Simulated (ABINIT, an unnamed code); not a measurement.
# Quasiparticle gap of AlP (P6_3mc) in ABINIT, part 3 of 3

How does a plane-wave GW calculation on AlP (P6_3mc) run from the first input to the gap?

ABINIT 10.8.3.22 (patched build); LDA and many-body steps on it, plane waves. Known limits of the many-body steps: not at the basis limit; coarse k mesh.

So far. Step 4 (Empty states on the mesh, 3×3×2 mesh, 70 bands): On this mesh the gap is 2.102 eV. The earlier step found 1.808 eV, so this mesh misses an edge. Step 5 (Screening, 3×3×2 mesh, 64 bands, screening to 98 eV): Local fields lower ε∞ by 13 %. On a Γ-centred mesh this coarse the value itself is usually too large, while a short band sum pulls it down.

### 6. Self-energy, 3×3×2 mesh, 64 bands, screening to 98 eV

The self-energy is evaluated for the states that the input lists, and the levels follow from it, in one-shot runs by the linearised quasiparticle equation.

This step: G0W0 on LDA, plane waves, norm-conserving pseudopotentials.

run.abi reads:

```
acell 3*1.0 Angstrom
rprim 
  3.863482788917 0.000000000021 0.000000000000
  -1.931741394477 3.345874242275 0.000000000000
  0.000000000000 0.000000000000 6.341443150000
ntypat 2
znucl 13 15
natom 4
typat 1 1 2 2
xred 
  0.333333333333 0.666666666667 0.000069000000
  0.666666666667 0.333333333333 0.500069000000
  0.333333333333 0.666666666667 0.374931000000
  0.666666666667 0.333333333333 0.874931000000
pp_dirpath "pseudos"
pseudos "Al.upf, P.upf"
ecut 18
ngkpt 3 3 2
nshiftk 1
shiftk 0 0 0
kptopt 1
chksymbreak 0
istwfk *1
occopt 1
irdwfk 1
optdriver 4
nband 64
gwcalctyp 0
ecutsigx 18
symsigma 1
nkptgw 2
kptgw 
  0.0000000000 0.0000000000 0.0000000000
  0.3333333333 0.3333333333 0.0000000000
bdgw 
  7 10
  6 11
ecuteps 3.6
irdscr 1
ppmodel 1
indata_prefix "in"
outdata_prefix "out"
tmpdata_prefix "tmp"
```

Started as:

```
> abinit run.abi > log
```

Numbers of over 12 decimals in the logs are rounded to 6 here.

The log of the run:

```text
.Version 10.8.3.22 of ABINIT. v10.8.2 released Aug 2026.

 Symmetries : space group P6_3 m c (#186); Bravais hP (primitive hexag.)
[... echo of the input left out ...]
== DATASET  1 ==================================================================
-   mpi_nproc: 1, omp_nthreads: -1 (-1 if OMP is not activated)

--- !DatasetInfo
iteration_state: {dtset: 1, }
dimensions: {natom: 4, nkpt: 6, mband: 64, nsppol: 1, nspinor: 1, nspden: 1, mpw: 2040, }
cutoff_energies: {ecut:  18.0, pawecutdg:  -1.0, }
electrons: {nelect:   1.60000000E+01, charge:   0.00000000E+00, occopt:   1.00000000E+00, tsmear:   1.00000000E-02, }

 SIGMA: Calculation of the GW corrections

 Based on a program developped by R.W. Godby, V. Olevano, G. Onida, and L. Reining.
 Incorporated in ABINIT by V. Olevano, G.-M. Rignanese, and M. Torrent.
.Using double precision arithmetic ; gwpc =  8

[... cell and pseudopotentials left out ...]
--------------------------------------------------------------------------------

 ==== K-mesh for the wavefunctions ====
 Number of points in the irreducible wedge :     6
[... list of points left out ...]
 Together with 12 symmetry operations and time-reversal symmetry
 yields    18 points in the full Brillouin Zone.

 ==== Q-mesh for screening function ====
 Number of points in the irreducible wedge :     6
[... list of points left out ...]
 Together with 12 symmetry operations and time-reversal symmetry
 yields    18 points in the full Brillouin Zone.

 vcoul_init : cutoff-mode = AUXILIARY_FUNCTION
 q-points for optical limit:   1
     1)      0.000010    0.000020    0.000030
 setmesh: FFT mesh size selected  =    27x   27x   48
          total number of points  =        34992

 Number of electrons calculated from density =   16.0000; Expected =   16.0000
 average of density, n =  0.028923
 r_s =    2.0209
 omega_plasma =   16.4051 [eV]

 === KS Band Gaps ===
  >>>> For spin  1
   Minimum direct gap =   2.2566 [eV], located at k-point      :   0.0000  0.0000  0.0000
   Fundamental gap    =   2.1020 [eV], Top of valence bands at :   0.0000  0.0000  0.0000
                                       Bottom of conduction at :   0.3333  0.3333  0.0000
 SIGMA fundamental parameters:
 PLASMON POLE MODEL  1
 number of plane-waves for SigmaX                 1985
 number of plane-waves for SigmaC and W            185
 number of plane-waves for wavefunctions          1985
 number of bands                                    64
 number of independent spin polarizations            1
 number of spinorial components                      1
 number of k-points in IBZ                           6
 number of q-points in IBZ                           6
 number of symmetry operations                      12
 number of k-points in BZ                           18
 number of q-points in BZ                           18
 number of frequencies for dSigma/dE                 9
 frequency step for dSigma/dE [eV]                0.25
 number of omega for Sigma on real axis              0
 max omega for Sigma on real axis  [eV]           0.00
 zcut for avoiding poles [eV]                     0.10

 EPSILON^-1 parameters (SCR file):
 dimension of the eps^-1 matrix on file            185
 dimension of the eps^-1 matrix used               185
 number of plane-waves for wavefunctions          1985
 number of bands                                    64
 number of q-points in IBZ                           6
 number of frequencies                               2
 number of real frequencies                          1
 number of imag frequencies                          1

 matrix elements of self-energy operator (all in [eV])

 Perturbative Calculation

--- !SelfEnergy_ee
iteration_state: {dtset: 1, }
kpoint     : [   0.000,    0.000,    0.000, ]
spin       : 1
KS_gap     :    2.257
QP_gap     :    3.168
Delta_QP_KS:    0.911
data: !SigmaeeData |
     Band     E0 <VxcDFT>   SigX SigC(E0)      Z dSigC/dE  Sig(E)    E-E0       E
        7   4.125 -11.863 -14.118   1.923   0.770  -0.299 -12.119  -0.256   3.869
        8   4.125 -11.863 -14.118   1.923   0.770  -0.299 -12.119  -0.256   3.869
        9   6.382  -9.607  -5.102  -3.672   0.787  -0.271  -8.952   0.655   7.037
       10   7.173 -10.176  -5.506  -3.859   0.783  -0.277  -9.540   0.635   7.809

--- !SelfEnergy_ee
iteration_state: {dtset: 1, }
kpoint     : [   0.333,    0.333,    0.000, ]
spin       : 1
KS_gap     :    4.560
QP_gap     :    5.430
Delta_QP_KS:    0.871
data: !SigmaeeData |
     Band     E0 <VxcDFT>   SigX SigC(E0)      Z dSigC/dE  Sig(E)    E-E0       E
        6   1.501 -10.566 -13.352   2.353   0.758  -0.319 -10.894  -0.329   1.172
        7   1.501 -10.566 -13.352   2.353   0.758  -0.319 -10.894  -0.329   1.172
        8   1.667 -10.640 -13.428   2.312   0.759  -0.318 -11.001  -0.361   1.306
        9   6.227  -8.291  -4.201  -3.453   0.799  -0.252  -7.781   0.509   6.737
       10  10.133 -10.702  -5.455  -4.289   0.766  -0.306  -9.969   0.733  10.866
       11  10.133 -10.702  -5.455  -4.289   0.766  -0.306  -9.969   0.733  10.866

== END DATASET(S) ==============================================================
================================================================================

 -outvars: echo values of variables after computation  --------
           etotal      0.0000000000E+00
            nband          64
             nkpt           6
          spgroup         186
 [... the other variables as echoed above ...]

 Calculation completed.
```

This step gave:

```
G0W0 gap on the points computed              : 2.868 eV
starting gap on the mesh                     : 2.102 eV
k of the valence top                         : 0, 0, 0
k of the conduction bottom                   : 0.3333, 0.3333, 0
Z at the valence top                         : 0.77
Z at the conduction bottom                   : 0.799
least direct G0W0 gap on the computed points : 3.168 eV
```

The gap on the mesh goes from 2.10 eV to 2.87 eV, a correction of +0.77 eV. The start differs from the 1.81 eV found before because the two sample other k points.

Limits: finite bands, cutoff and mesh; coarse k mesh. v1 is the top filled band, c1 the lowest empty one. The levels before and after the correction (eV, zero at the valence-band top of each column):

```tsv
	conduction bottom	valence top
Kohn-Sham	2.10	0.00
G0W0	2.87	0.00
```

```tsv
	level	energy (eV)
Kohn-Sham	Γ v2-v1	0.000
Kohn-Sham	Γ c1	2.257
Kohn-Sham	Γ c2	3.048
Kohn-Sham	(0.333 0.333 0) v3-v2	-2.624
Kohn-Sham	(0.333 0.333 0) v1	-2.458
Kohn-Sham	(0.333 0.333 0) c1	2.102
Kohn-Sham	(0.333 0.333 0) c2-c3	6.008
G0W0	Γ v2-v1	0.000
G0W0	Γ c1	3.168
G0W0	Γ c2	3.940
G0W0	(0.333 0.333 0) v3-v2	-2.697
G0W0	(0.333 0.333 0) v1	-2.563
G0W0	(0.333 0.333 0) c1	2.868
G0W0	(0.333 0.333 0) c2-c3	6.997
```

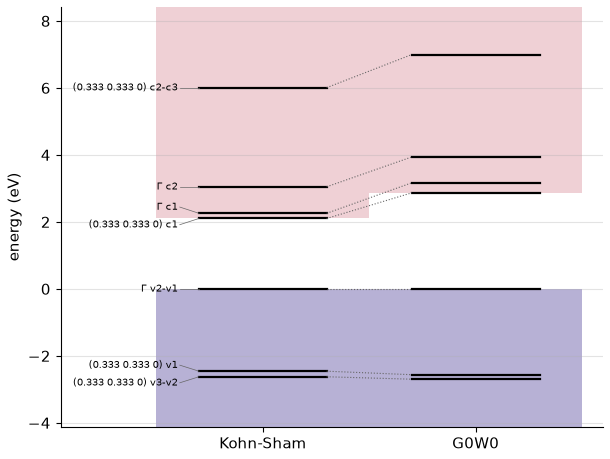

Levels before and after the correction. Shaded: valence and conduction bands.

### 8. What came out

| Item | Value |
| --- | --- |
| LDA gap | 1.81 eV, indirect |
| G0W0 gap on the mesh | 2.87 eV |
| G0W0 gap over the zone (rigid shift) | 2.57 eV |
| GW settings | 3×3×2 mesh, 64 bands, screening to 98 eV, Godby-Needs plasmon pole |
| known limits | not at the basis limit; coarse k mesh |

**Reading.** G0W0 moves the gap on the mesh from 2.10 eV to 2.87 eV (+0.77 eV), with Z of 0.77 and 0.80 at the edges. The mesh misses the band edges by 0.29 eV in all; a rigid shift gives 2.57 eV for the zone. Local fields lower the RPA ε∞ on this mesh from 13.56 to 11.83; a Γ-centred mesh this coarse tends to raise both, most where the direct gap is narrow, while a short band sum lowers them. Only 2 of the mesh's irreducible points were corrected, so a valley elsewhere could overtake. The dearest step here is «bands along the symmetry lines». Bands and cutoff are finite, so the gap is not at the basis limit. The miss can reach some tenths of an eV and take either sign; the mesh is an error of its own. In the G0W0 run levels were corrected at 2 k points alone, so a gap called «on the mesh» is the least over those, and an edge elsewhere would be missed. A denser mesh or path gives a starting gap of 1.81 eV: the GW mesh misses a band edge, so its gaps are not the fundamental one. The 3×3×2 mesh is coarse for this cell, which bears on the long-range parts of exchange and screening.

[Paths, hosts, dates, memory and timing lines, banners, echoed tables and standing remarks are left out of the program output.]

[Logs are printed without paths, hosts, clocks, repeated set-up lines and the standing remarks that a program may print on its own settings, such as how far it seeks lower states.]

[Runs of the session that timed out or met a known fault of the program may be left out.]

[Hosts, paths, dates, database ids (printed as entryN), source tags and the programs' standing remarks are cut or masked in the printed files.]

[G0W0 gaps are taken among the corrected bands and points alone; a level outside them can change the order at an edge.]

[Where the unnamed code stands beside ABINIT at settings called matched, ABINIT's density can come from a denser mesh and the files from another edition; pairs whose starting gaps differed by over 0.03 eV were left out, so agreement reads better than it is.]
